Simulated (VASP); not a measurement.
Single-point calculation of C (part 1 of 2)

System: C (defect cell, 15 atoms in the cell).
Method: Kohn-Sham DFT of a periodic cell, PBE, VASP PAW PBE potentials, recommended, no spin polarisation (VASP 6.6.1).

The structure derives from an entry of the Crystallography Open Database. It belongs to a series of runs on one base structure; here: C vacancy; atom 13 moved -0.125 of the way to it and +0.000 A across, host rigid.

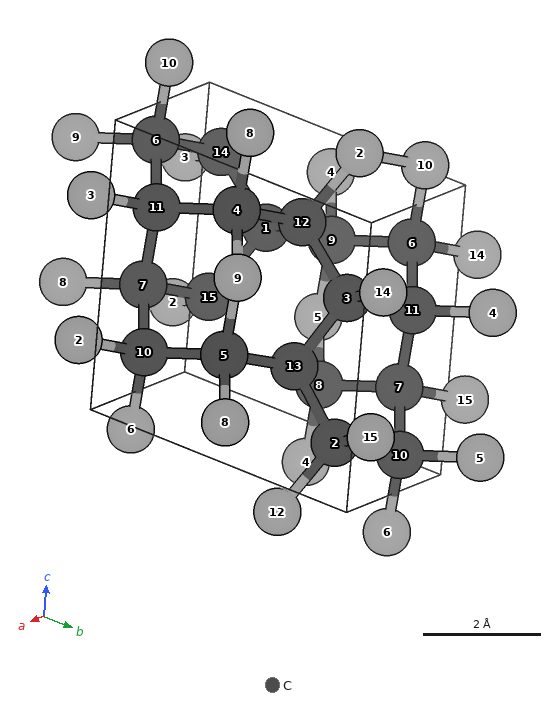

The structure as given in the input (ball-and-stick view of the cell of the calculation, seen slightly off an axis; neighbours outside the cell are drawn fainter; atoms are numbered from 1 in the order of the input). An atom can appear more than once, as a periodic image.

## Results in brief

- outcome: converged
- electrons treated: 60
- free energy: −130.2367 eV
- gap on the k-point mesh: none (metallic)
- pressure: −2.69 GPa
- largest force (length of the vector): 2.740 eV/Å
- hardware: 1 thread of Intel Xeon @ 2.90GHz (Ice Lake), 360 GiB of memory available, shared host
- wall time: 19 min
- peak memory: 0.39 GiB

## INCAR
```
SYSTEM = C
PREC = Accurate ; ENCUT = 520
EDIFF = 1E-7 ; ISMEAR = 0
SIGMA = 0.05 ; LREAL = Auto
LASPH = .True. ; NELM = 100
ALGO = Fast ; ISIF = 2
LWAVE = .False. ; LCHARG = .False.
GGA = PE ; NBANDS = 43
```

## KPOINTS
```
Automatic mesh
0
Gamma
  6 6 6
  0 0 0
```

## POSCAR
```
C
1.0
   -1.2557909805     -2.1750937819     -4.1803236990
   -1.2557909805     -2.1750937819      4.1803236990
   -2.5115819609      4.3501875638      0.0000000000
C
15
Direct
    0.3019679266      0.3646987400      0.6666666667
    0.8019679266      0.8646987400      0.1666666667
    0.8019679266      0.8646987400      0.6666666667
    0.8853012600      0.4480320734      0.8333333333
    0.8853012600      0.4480320734      0.3333333333
    0.3853012600      0.9480320734      0.8333333333
    0.3853012600      0.9480320734      0.3333333333
    0.1146987400      0.5519679266      0.1666666667
    0.1146987400      0.5519679266      0.6666666667
    0.6146987400      0.0519679266      0.1666666667
    0.6146987400      0.0519679266      0.6666666667
    0.6980320734      0.6353012600      0.8333333333
    0.7475400917      0.6691265749      0.3541666667
    0.1980320734      0.1353012600      0.8333333333
    0.1980320734      0.1353012600      0.3333333333
```

Command:
```bash
cat potpaw_PBE.64/C/POTCAR > POTCAR
mpirun -np 1 vasp_std > vasp.out
```

## OSZICAR
```
N       E                     dE             d eps       ncg     rms          rms(c)
DAV:   1     0.170813016160E+03    0.17081E+03   -0.31958E+04  9632   0.136E+03
DAV:   2    -0.120862162296E+03   -0.29168E+03   -0.27858E+03 11976   0.264E+02
DAV:   3    -0.134332339480E+03   -0.13470E+02   -0.13339E+02 12312   0.532E+01
DAV:   4    -0.134532892747E+03   -0.20055E+00   -0.19999E+00 12744   0.679E+00
DAV:   5    -0.134536501270E+03   -0.36085E-02   -0.36061E-02 12260   0.914E-01    0.145E+01
RMM:   6    -0.131225808456E+03    0.33107E+01   -0.25101E+00 10010   0.658E+00    0.852E+00
RMM:   7    -0.130222446010E+03    0.10034E+01   -0.30715E+00 10476   0.783E+00    0.228E+00
RMM:   8    -0.130234996216E+03   -0.12550E-01   -0.23995E-01 11301   0.271E+00    0.145E+00
RMM:   9    -0.130237812393E+03   -0.28162E-02   -0.42960E-02 11492   0.942E-01    0.233E-01
RMM:  10    -0.130236490143E+03    0.13223E-02   -0.77488E-03 11831   0.385E-01    0.217E-01
RMM:  11    -0.130236692912E+03   -0.20277E-03   -0.17951E-03 12022   0.189E-01    0.314E-02
RMM:  12    -0.130236717653E+03   -0.24741E-04   -0.39838E-04 12374   0.827E-02    0.194E-02
RMM:  13    -0.130236733734E+03   -0.16081E-04   -0.68504E-05 11882   0.373E-02    0.800E-03
RMM:  14    -0.130236734435E+03   -0.70143E-06   -0.21461E-05 12020   0.198E-02    0.183E-03
RMM:  15    -0.130236734981E+03   -0.54561E-06   -0.50482E-06 12610   0.966E-03    0.186E-03
RMM:  16    -0.130236735386E+03   -0.40557E-06   -0.12745E-06 11260   0.442E-03    0.448E-04
RMM:  17    -0.130236735339E+03    0.47099E-07   -0.22881E-07  8551   0.203E-03
   1 F= -.13023674E+03 E0= -.13023616E+03  d E =-.114384E-02
```

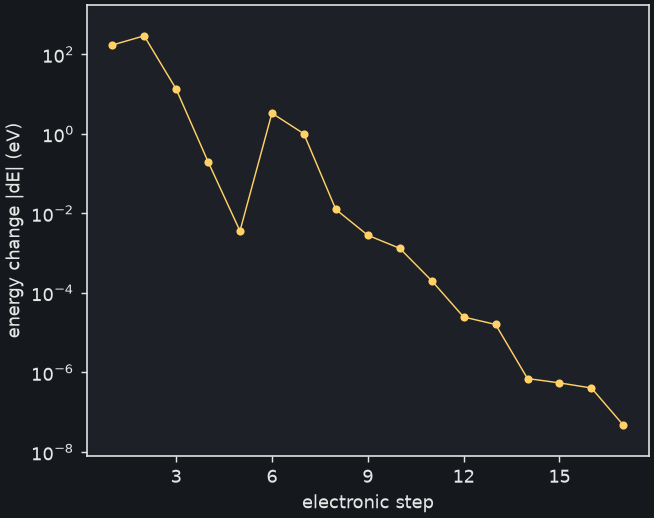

Convergence of the self-consistent field: energy change |dE| against the electronic step. It takes 17 electronic steps. The density is held fixed in the first few steps, and dE rises again when its update begins.

## Parts of OUTCAR
```
SYSTEM = C
   PREC = Accurate
   ENCUT = 520
   EDIFF = 1E-7
   ISMEAR = 0
   LREAL = Auto
   LASPH = .True.
   NELM = 100
   ISIF = 2
   GGA = PE

 ion  position               nearest neighbor table
   1  0.302  0.365  0.667-  14 1.54  15 1.54  12 1.54   9 1.57
   2  0.802  0.865  0.167-  13 1.49  12 1.54  15 1.54  10 1.57
   3  0.802  0.865  0.667-  13 1.49  12 1.54  14 1.54  11 1.57
   4  0.885  0.448  0.833-   9 1.54   8 1.54  11 1.54  12 1.57
   5  0.885  0.448  0.333-  13 1.51   8 1.54   9 1.54  10 1.54
   6  0.385  0.948  0.833-  11 1.54  10 1.54   9 1.54  14 1.57
   7  0.385  0.948  0.333-  10 1.54  11 1.54   8 1.54  15 1.57
   8  0.115  0.552  0.167-   5 1.54   4 1.54   7 1.54
   9  0.115  0.552  0.667-   4 1.54   5 1.54   6 1.54   1 1.57
  10  0.615  0.052  0.167-   7 1.54   6 1.54   5 1.54   2 1.57
  11  0.615  0.052  0.667-   6 1.54   7 1.54   4 1.54   3 1.57
  12  0.698  0.635  0.833-   3 1.54   2 1.54   1 1.54   4 1.57
  13  0.748  0.669  0.354-   3 1.49   2 1.49   5 1.51
  14  0.198  0.135  0.833-   1 1.54   3 1.54   6 1.57
  15  0.198  0.135  0.333-   1 1.54   2 1.54   7 1.57

  LATTYP: Found a face centered orthorhombic cell.
 ALAT       =     5.0231639220
 B/A-ratio  =     1.6644185871
 C/A-ratio  =     1.7320508075

  Lattice vectors:

 A1 = (  -3.7673729414,   2.1750937819,   4.1803236990)
 A2 = (  -5.0231639219,  -0.0000000000,   0.0000000000)
 A3 = (  -1.2557909805,  -2.1750937819,   4.1803236990)

Analysis of symmetry for initial positions (statically):
=====================================================================
 Subroutine PRICEL returns:
 Original cell was already a primitive cell.

 Routine SETGRP: Setting up the symmetry group for a
 face centered orthorhombic supercell.

 Subroutine GETGRP returns: Found  1 space group operations
 (whereof  1 operations were pure point group operations)
 out of a pool of  8 trial point group operations.

The static configuration has the point symmetry C_1 .

Analysis of symmetry for dynamics (positions and initial velocities):
=====================================================================
 Subroutine PRICEL returns:
 Original cell was already a primitive cell.

 Routine SETGRP: Setting up the symmetry group for a
 face centered orthorhombic supercell.

 Subroutine GETGRP returns: Found  1 space group operations
 (whereof  1 operations were pure point group operations)
 out of a pool of  8 trial point group operations.

The dynamic configuration has the point symmetry C_1 .

 Subroutine INISYM returns: Found  1 space group operations
 (whereof  1 operations are pure point group operations),
 and found     1 'primitive' translations

----------------------------------------------------------------------------------------

                                     Primitive cell

  volume of cell :      91.3472

  direct lattice vectors                    reciprocal lattice vectors
    -1.255790981 -2.175093782 -4.180323699    -0.199077716 -0.114937573 -0.119607962
    -1.255790981 -2.175093782  4.180323699    -0.199077716 -0.114937573  0.119607962
    -2.511581961  4.350187564  0.000000000    -0.199077716  0.114937573  0.000000000

  length of vectors
     4.876797123  4.876797123  5.023163922     0.259130560  0.259130560  0.229875146

  position of ions in fractional coordinates (direct lattice)
     0.301967927  0.364698740  0.666666667
     0.801967927  0.864698740  0.166666667
     0.801967927  0.864698740  0.666666667
     0.885301260  0.448032073  0.833333333
     0.885301260  0.448032073  0.333333333
     0.385301260  0.948032073  0.833333333
     0.385301260  0.948032073  0.333333333
     0.114698740  0.551967927  0.166666667
     0.114698740  0.551967927  0.666666667
     0.614698740  0.051967927  0.166666667
     0.614698740  0.051967927  0.666666667
     0.698032073  0.635301260  0.833333333
     0.747540092  0.669126575  0.354166667
     0.198032073  0.135301260  0.833333333
     0.198032073  0.135301260  0.333333333

  ion indices of the primitive-cell ions
   primitive index   ion index
                 1           1
                 2           2
                 3           3
                 4           4
                 5           5
                 6           6
                 7           7
                 8           8
                 9           9
                10          10
                11          11
                12          12
                13          13
                14          14
                15          15

----------------------------------------------------------------------------------------

 KPOINTS: Automatic mesh

Automatic generation of k-mesh.
 Grid dimensions read from file:
 generate k-points for:    6    6    6

 Generating k-lattice:

  Cartesian coordinates                     Fractional coordinates (reciprocal lattice)
    -0.033179619 -0.019156262 -0.019934660     0.166666667  0.000000000  0.000000000
    -0.033179619 -0.019156262  0.019934660     0.000000000  0.166666667  0.000000000
    -0.033179619  0.019156262  0.000000000     0.000000000  0.000000000  0.166666667

  Length of vectors
     0.043188427  0.043188427  0.038312524

  Shift w.r.t. Gamma in fractional coordinates (k-lattice)
     0.000000000  0.000000000  0.000000000

 Subroutine IBZKPT returns following result:
 ===========================================

 Found    112 irreducible k-points:

 Following reciprocal coordinates:
            Coordinates               Weight
  0.000000  0.000000  0.000000      1.000000
  0.166667 -0.000000  0.000000      2.000000
  0.000000  0.166667 -0.166667      2.000000
  0.000000 -0.166667  0.000000      2.000000
 -0.166667  0.000000  0.166667      2.000000
  0.333333  0.000000  0.000000      2.000000
  0.000000  0.333333 -0.333333      2.000000
  0.000000 -0.333333  0.000000      2.000000
 -0.333333  0.000000  0.333333      2.000000
  0.500000 -0.000000 -0.000000      1.000000
 -0.000000  0.500000  0.500000      1.000000
 -0.000000  0.500000 -0.000000      1.000000
  0.500000 -0.000000  0.500000      1.000000
  0.166667  0.166667  0.000000      2.000000
  0.166667  0.166667 -0.333333      2.000000
  0.333333  0.166667 -0.000000      2.000000
  0.166667  0.333333  0.500000      2.000000
 -0.166667 -0.333333  0.000000      2.000000
 -0.333333 -0.166667  0.500000      2.000000
  0.500000  0.166667 -0.000000      2.000000
  0.166667  0.500000  0.333333      2.000000
 -0.166667  0.500000  0.000000      2.000000
  0.500000 -0.166667 -0.333333      2.000000
 -0.333333  0.166667  0.000000      2.000000
 [... further k-points ...]
   k-points           NKPTS =    112   k-points in BZ     NKDIM =    112   number of bands    NBANDS=     43
   number of dos      NEDOS =    301   number of ions     NIONS =     15
   total plane-waves  NPLWV =  51840
   dimension x,y,z NGX =    36 NGY =   36 NGZ =   40
   dimension x,y,z NGXF=    72 NGYF=   72 NGZF=   80
   ions per type =              15
   NGX,Y,Z   is equivalent  to a cutoff of  12.27, 12.27, 13.24 a.u.
   NGXF,Y,Z  is equivalent  to a cutoff of  24.54, 24.54, 26.48 a.u.
 SYSTEM =  C
   PREC   = accura    normal or accurate (medium, high low for compatibility)
   ISTART =      0    job   : 0-new  1-cont  2-samecut
   ICHARG =      2    charge: 1-file 2-atom 10-const
   ISPIN  =      1    spin polarized calculation?
   LNONCOLLINEAR =      F non collinear calculations
   LSORBIT =      F    spin-orbit coupling
   LASPH  =      T    aspherical Exc in radial PAW
   ENCUT  =  520.0 eV  38.22 Ry    6.18 a.u.   9.07  9.07  9.34*2*pi/ulx,y,z
   NELM   =    100;   NELMIN=  2; NELMDL= -5     # of ELM steps
   EDIFF  = 0.1E-06   stopping-criterion for ELM
   LREAL  =      T    real-space projection
   EDIFFG = 0.1E-05   stopping-criterion for IOM
   NSW    =      0    number of steps for IOM
   IBRION =     -1    ionic relax: 0-MD 1-quasi-New 2-CG
   NFREE  =      0    steps in history (QN), initial steepest desc. (CG)
   ISIF   =      2    stress and relaxation
   ISYM   =      2    0-nonsym 1-usesym 2-fastsym
   POTIM  = 0.5000    time-step for ionic-motion
   TEBEG  =    0.0;   TEEND  =   0.0 temperature during run
   PSTRESS=    0.0 pullay stress
   NELECT =      60.0000    total number of electrons
   NUPDOWN=      -1.0000    fix difference up-down
   EMIN   =  10.00;   EMAX   =-10.00  energy-range for DOS
   EFERMI =   0.00;   METHOD = LEGACY
   ISMEAR =     0;   SIGMA  =   0.05  broadening in eV -4-tet -1-fermi 0-gaus
   EFERMI_NEDOS =   21; number of points for ismear=-14 and -15
   IALGO  =     68    algorithm
   IMIX   =      4    mixing-type and parameters
     AMIX     =   0.40;   BMIX     =  1.00
     AMIX_MAG =   1.60;   BMIX_MAG =  1.00
  volume/ion in A,a.u.               =       6.09        41.10
  Fermi-wavevector in a.u.,A,eV,Ry     =   1.423072  2.689216 27.553614  2.025134
  Thomas-Fermi vector in A             =   2.543708
   LORBIT       =      0    0 simple, 1 ext, 2 COOP (PROOUT), +10 PAW based schemes
   GGA     = PE    functional components
   LHFCALC =     F    Hartree Fock is set to
   AEXX    =    0.0000 exact exchange contribution
   IVDW    =     0    specifies the selected vdW correction
   LEPSILON=     F    determine dielectric tensor
   LRPA    =     F    only Hartree local field effects (RPA)
 non-spin polarized calculation
 RMM-DIIS sequential band-by-band and
 Gauss-broadening in eV      SIGMA  =   0.05
  energy-cutoff  :      520.00
  volume of cell :       91.35
 maximum number of plane-waves:      2482
   NGX = 19   NGY = 19   NGZ = 19

 number of electron      60.0000000 magnetization

 Free energy of the ion-electron system (eV)
  ---------------------------------------------------
  ext. energy  EPLUGINS =         0.00000000
  ---------------------------------------------------
  free energy    TOTEN  =      -130.23673534 eV

  energy without entropy =     -130.23559150  energy(sigma->0) =     -130.23616342

 E-fermi :   9.6569     XC(G=0): -12.8841     alpha+bet :-16.4575

 val. band max:        9.6450188574   @ k =   0.1667   0.5000   0.3333
 cond. band min:       9.6658726942   @ k =   0.1667   0.5000   0.5000
 fundamental gap:      0.0208538368
 Fermi energy:         9.6569335743
```
